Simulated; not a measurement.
## Single-point calculation of C12H (charge +1)

System: C12H (defect cell, 13 atoms in the cell, total charge +1).
Method: DFT PBE, scalar-relativistic, plane waves, PAW, PAW set soft_1, no spin polarisation.

The structure derives from an entry of the Crystallography Open Database. Figures and captions count atoms from 1; the log counts them from 0 in places.

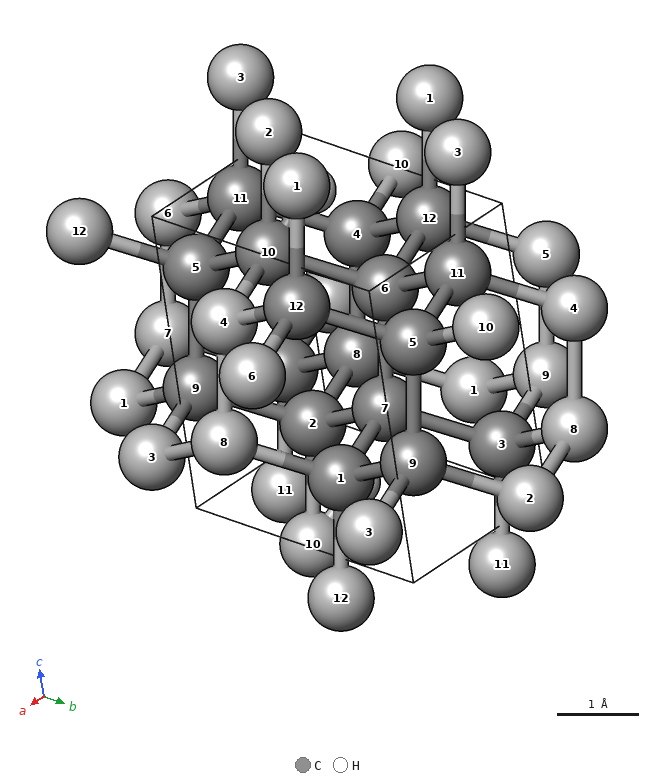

The structure as given in the input (ball-and-stick view of the cell of the calculation, seen slightly off an axis; neighbours outside the cell are drawn fainter; atoms are numbered from 1 in the order of the input).

**Input file**
```yaml
crystal:
  lattice:
    - [-3.5715485858, -1.7857742929, -1.7857742929]
    - [-1.7857742929, -3.5715485858, 1.7857742929]
    - [-3.5715485858, 1.7857742929, 1.7857742929]
  atoms:
    - { symbol: C, position: [0.9166666667, 0.6666666667, 0.25] }
    - { symbol: C, position: [0.5833333333, 0.3333333333, 0.25] }
    - { symbol: C, position: [0.25, 0.0, 0.25] }
    - { symbol: C, position: [0.0833333333, 0.3333333333, 0.75] }
    - { symbol: C, position: [0.75, 0.0, 0.75] }
    - { symbol: C, position: [0.4166666667, 0.6666666667, 0.75] }
    - { symbol: C, position: [0.5416666667, 0.6666666667, 0.375] }
    - { symbol: C, position: [0.2083333333, 0.3333333333, 0.375] }
    - { symbol: C, position: [0.875, 0.0, 0.375] }
    - { symbol: C, position: [0.7083333333, 0.3333333333, 0.875] }
    - { symbol: C, position: [0.375, 0.0, 0.875] }
    - { symbol: C, position: [0.0416666667, 0.6666666667, 0.875] }
    - { symbol: H, position: [0.5208333333, 0.4583333333, 0.0625] }
total_charge: 1
basis:
  ecutwfc: 420
kpoints:
  mp_grid: { grid: [6, 6, 6] }
hamiltonian:
  xc: pbe
  pseudopotentials: { kind: paw, paw: { folder: soft_1 } }
scf:
  occupations: { method: gaussian, width: 0.05 }
output:
  forces: true
  stress: true
  eigenvalues: true
  write_density: true
  write_potential: true
  elf: true
  volumetric_format: npy
```

Machine: 4 threads of Arm Neoverse N1, 98 GiB of memory available, shared host.

Run as:
```bash
dft run input.yaml --threads 4 --pin off --max-ram 8192MiB --backend cpu --events-out ev --progress --plain --runs-dir out
```

**Log**
```
Engine: dft, aarch64-unknown-linux-gnu
Pseudopotentials: kind: paw
Pseudopotential: C, paw, valence charge 4, recommended cutoff 420 eV (normal), [file]
Pseudopotential: H, paw, valence charge 1, recommended cutoff 420 eV (normal), [file]
Functional definition: PBE
  parameter kappa = 0.804
  parameter beta = 0.06672455060314922
  exchange = pbe_x(kappa = kappa, mu = beta*pi^2/3)
  correlation = pbe_c(beta = beta)
Crystal: 13 atoms, lattice volume = 68.338 Å³
Basis set: ecut = 420 eV, 1341 PW (Γ), exchange–correlation on 60×60×60 points (8 copies of the dense FFT grid, shifted against one another)
Bands: 37, of which v1, the nominal top of the filled ones, is band 24 counted from 1 (23 counted from 0)
Symmetry: 1 space group operations
Space group: P1 (ITA 1), of the structure as read, at distance tolerance 4.1e-5 Å
k-points: 112 of 216 (time reversal used)
Non-local potential: C, projectors of the file, l = 0: 2, l = 1: 2, l = 2: 1
Non-local potential: H, projectors of the file, l = 0: 2, l = 1: 1
PAW form: soft (Blöchl's): semilocal exchange-correlation on the pseudo side does not see the compensation charge
PAW one-centre angular grid: C, 110 points (default); XC on 64 Gauss nodes
PAW one-centre angular grid: H, 110 points (default); XC on 64 Gauss nodes
Initial density: superposition of atomic densities (chi_scale 0.1, normalization cell, long waves kept (reshape's long-wave potential 0.03 eV rms))
Initial wavefunctions: pseudopotential atomic-orbital guess
Functional: x = pbe(κ = 0.804, μ = 0.2195149727645171), c = pbe(β = 0.06672455060314922)
SCF iter   1: F=—  HF=-3037.378702 eV  |F-HF|=—  |Δ(HF+E_count)|=         —  Δρ=1.51e-1  dr2=1.09e1  ethr=3.10e-3  ⟨swp⟩=5.9  Hψ=19082  notcnv=0  defer=148
preconditioner: auto → none  [insulator: Δε(μ)=4.257 eV  Ē_g=17.348 eV  σ=0.050 eV  W_gap=1.00  n_scr=16 (ndim 8)  ℏωp=31.1 eV  f_vac=0.000  D(μ)=0.00/eV (n_scr^D=0)  ε∞_Penn≈4.2]
SCF iter   2: F=—  HF=-3033.771243 eV  |F-HF|=—  |Δ(HF+E_count)|=    3.61e0  Δρ=6.04e-2  dr2=1.55e0  ethr=3.10e-3  ⟨swp⟩=3.0  Hψ=9027  notcnv=0  defer=770
SCF iter   3: F=—  HF=-3033.422116 eV  |F-HF|=—  |Δ(HF+E_count)|=   3.49e-1  Δρ=1.51e-2  dr2=2.07e-1  ethr=3.10e-3  ⟨swp⟩=2.5  Hψ=6346  notcnv=0  defer=770
SCF iter   4: F=—  HF=-3033.368953 eV  |F-HF|=—  |Δ(HF+E_count)|=   5.32e-2  Δρ=5.21e-3  dr2=8.04e-3  ethr=4.31e-4  ⟨swp⟩=3.0  Hψ=6512  notcnv=0  defer=768
SCF iter   5: F=—  HF=-3033.370149 eV  |F-HF|=—  |Δ(HF+E_count)|=   1.20e-3  Δρ=8.52e-4  dr2=3.96e-4  ethr=1.68e-5  ⟨swp⟩=2.4  Hψ=6126  notcnv=0  defer=766
SCF iter   6: F=—  HF=-3033.370121 eV  |F-HF|=—  |Δ(HF+E_count)|=   2.79e-5  Δρ=2.03e-4  dr2=1.84e-5  ethr=8.26e-7  ⟨swp⟩=2.0  Hψ=5668  notcnv=0  defer=766
SCF iter   7: F=—  HF=-3033.370125 eV  |F-HF|=—  |Δ(HF+E_count)|=   3.25e-6  Δρ=7.85e-5  dr2=1.36e-6  ethr=3.84e-8  ⟨swp⟩=2.0  Hψ=6311  notcnv=0  defer=766
SCF iter   8: F=—  HF=-3033.370127 eV  |F-HF|=—  |Δ(HF+E_count)|=   2.05e-6  Δρ=2.08e-5  dr2=1.27e-7  ethr=2.84e-9  ⟨swp⟩=2.0  Hψ=6063  notcnv=0  defer=766
SCF iter   9: F=-3033.370127 eV  HF=-3033.370127 eV  |F-HF|=7.96e-9  |Δ(HF+E_count)|=   2.02e-7  Δρ=6.25e-6  dr2=2.35e-8  ethr=2.08e-10  ⟨swp⟩=17.3  Hψ=32702  notcnv=0
SCF 1 converged in 9 iterations: F = -3033.370127 eV  dr2 = 2.35e-8
  greatest PAW one-centre occupation: 0.665 electrons in one spin orbital (limit 2), on the C atom at site 1 (counted from 0), in its partial waves of l = 0
```

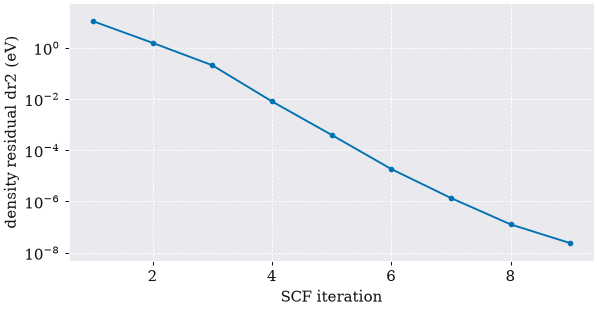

Convergence of the self-consistent field: density residual dr2 against the SCF iteration. The residual falls at every step.

```
SCF converged after 9 iterations
Free energy (F): -3033.370127 eV
Harris-Foulkes:  -3033.370127 eV  (|F-HF|=7.96e-9)
Internal energy: -3033.370127 eV  (E = F + TS)
E sigma→0 (E₀):  -3033.370127 eV
Fermi energy:    15.245227 eV
--- Per-component energies (eV) ---
  E_band       = 199.057401
  E_kinetic    = 1080.522850
  E_local      = -681.477073  (includes V_loc(G=0)·N_el)
  E_nonlocal   = 274.294544
  E_hartree    = 162.623869
  E_xc         = -572.467537
  E_vxc        = -706.992958  (∫ρ·V_xc dr)
  E_paw        = -1199.676758  (= ΣΔE_a)
  E_vpaw       = -92.535728  (= ΣTr[D̂ρ^β])
  E_aug_tail   = -0.001261  (compensation charges beyond the density's cutoff)
  E_ewald      = -2097.188761
  E_smearing   = -0.000000  (= −TS)
  E_closure    = 0.000000  (closes the sum)
  E_deformation_potential = 21.936820  (in the stress; not in F)
  Σ components = -3033.370127   (vs F -3033.370127, Δ=0.00e0)
--- Forces (eV/Å), atoms counted from 1 ---
  atom   1  C      0.10136871     0.02059072     0.13483940
  atom   2  C     -9.39163483     9.36698780     2.05193636
  atom   3  C     -0.01180259    -0.06747296     0.11167217
  atom   4  C     -0.71988396    -0.14434151     0.10247212
  atom   5  C      0.26686592     0.36118681     0.46806693
  atom   6  C      1.44599405    -1.17588649     0.37602245
  atom   7  C     -0.82572495    -0.24562490     0.22516439
  atom   8  C      0.60205294     0.81372539     0.56450900
  atom   9  C     -0.10112250    -0.27693506    -0.64492709
  atom  10  C      4.04500809    -3.99849044   -12.16308780
  atom  11  C     -0.03413307    -0.03419192     0.01666316
  atom  12  C      0.05777280    -0.03064247     0.01247023
  atom  13  H      4.56519280    -4.58886343     8.74417718
  max |Σ_I F_I| component: 4.66e-5 eV/Å
--- Stress (GPa, compression-positive) ---
       33.116086     -15.005172      -6.785249
      -15.005172      33.196373       6.790655
       -6.785250       6.790657      37.488498
  P = ⅓ Tr σ = 34.6003 GPa (346.003 kbar)
--- Band table (eV; the first three rows and the last of 112) ---
  k-point 0: bands = ["-9.3081", "-4.7174", "-2.2833", "-0.6417", "-0.3571", "-0.1623", "0.1041", "1.3782", "2.0033", "2.2876", "2.6846", "3.4940", "4.1171", "5.4768", "5.7398", "6.3521", "7.5161", "8.3080", "9.0286", "10.3969", "10.5891", "13.0366", "13.3163", "13.4371", "17.8435", "18.5894", "18.8110", "19.4858", "20.0352", "21.3137", "21.7607", "21.8286", "22.0620", "22.3179", "22.6366", "23.6030", "25.7513"]
  k-point 1: bands = ["-9.1816", "-5.0137", "-2.8084", "-0.5936", "-0.4075", "-0.1886", "1.0693", "1.7152", "1.9192", "2.1234", "2.3978", "4.2678", "4.6918", "4.8190", "4.9088", "6.7859", "8.1538", "8.2559", "8.5570", "10.5010", "10.7123", "11.9151", "12.9874", "13.1058", "18.1941", "19.1623", "19.3155", "20.0602", "20.2735", "20.5733", "20.8666", "21.7875", "21.8376", "22.0110", "24.2618", "25.0018", "25.2285"]
  k-point 2: bands = ["-8.8682", "-5.7318", "-3.2151", "-0.5570", "-0.4507", "-0.1819", "1.2631", "1.7455", "2.3521", "2.6316", "3.1356", "4.1337", "4.1635", "5.4732", "5.7060", "6.3094", "7.6666", "8.3674", "8.8503", "9.6714", "10.8583", "11.0717", "12.2531", "12.3958", "18.4782", "19.2733", "20.1135", "20.3557", "20.6279", "21.2794", "21.6380", "21.7808", "21.9620", "22.2655", "22.8126", "23.5633", "25.8282"]
  k-point 111: bands = ["-8.2781", "-5.0604", "-3.7936", "-3.0531", "-2.2697", "-0.5450", "0.3684", "0.7031", "3.2291", "4.6987", "5.7331", "5.8867", "6.1222", "6.3821", "6.9580", "7.2083", "8.2542", "8.6290", "8.9440", "9.7440", "9.8261", "10.0817", "10.6112", "10.7152", "17.1483", "18.1240", "18.6277", "19.6057", "20.5051", "20.9161", "21.7238", "21.7442", "22.1292", "23.1269", "23.4454", "23.5940", "24.0865"]
```

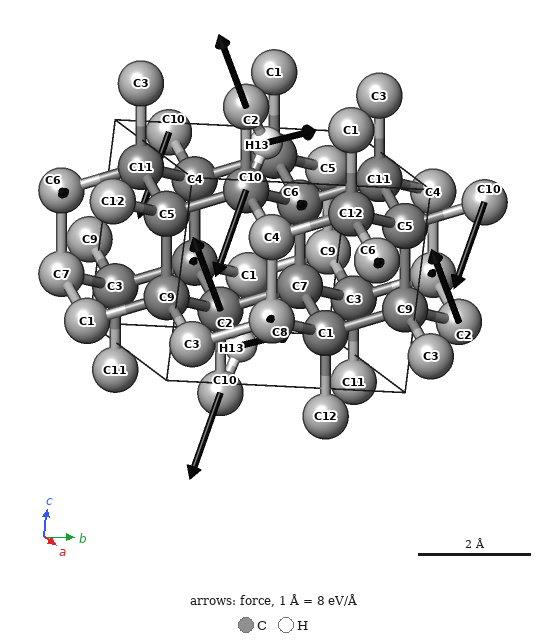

Forces on the atoms as black arrows (ball-and-stick view of the cell of the calculation, seen slightly off an axis; neighbours outside the cell are drawn fainter; atoms are numbered from 1 in the order of the input); the smallest are left out. The largest act on C10 (13.43 eV/Å); C2 (13.42 eV/Å); H13 (10.88 eV/Å). The geometry is not a stationary point of this energy.

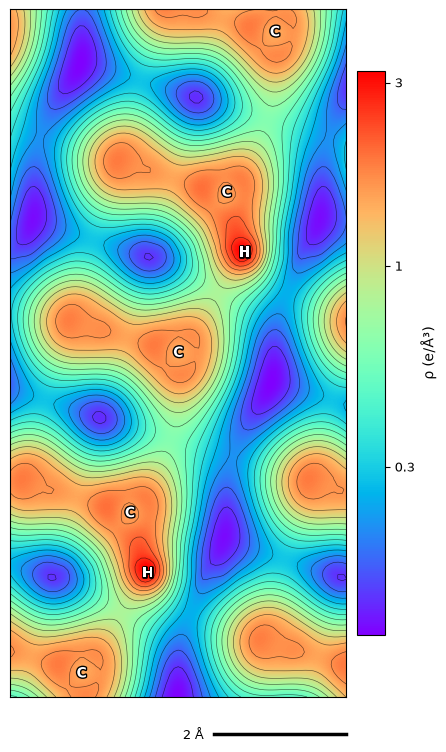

Valence electron density on the (101) plane of the calculation cell. The section cuts through C and H sites. C–H (0.95 Å): the density is about 2.2 e/Å³ at the midpoint. Away from the nuclei the density in this plane falls to 0.11 e/Å³ at its lowest. The fields are those of the smooth PAW valence density.

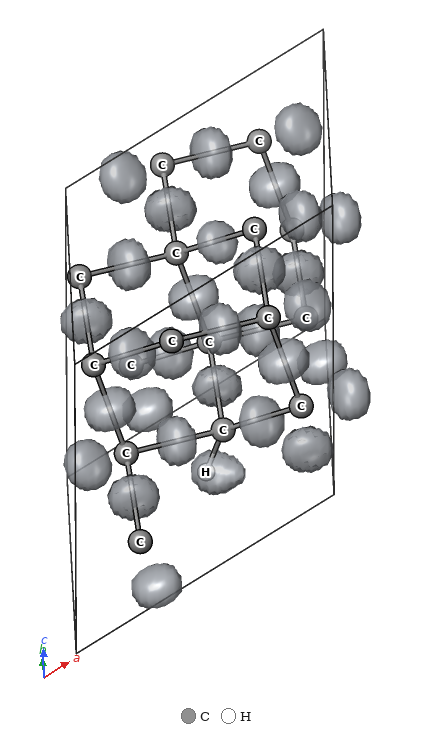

Isosurface of the electron localisation function at 0.85 (grey), seen at an oblique angle. Core shells and regions of very low density are left out. Sticks mark near contacts. The outline is the calculation cell. C–C (1.55 Å): the ELF peaks at about 0.95 between the atoms, which marks a shared electron pair.

**Key numbers**

| quantity | value |
| --- | --- |
| outcome | converged |
| electrons treated | 48 |
| free energy | −3033.3701 eV |
| Fermi energy | 15.245 eV |
| gap on the k-point mesh | 3.62 eV |
| pressure | 34.60 GPa |
| largest force (length of the vector) | 13.427 eV/Å |
| wall time | 20 s (CPU time 77 s) |
| peak memory | 0.49 GiB |
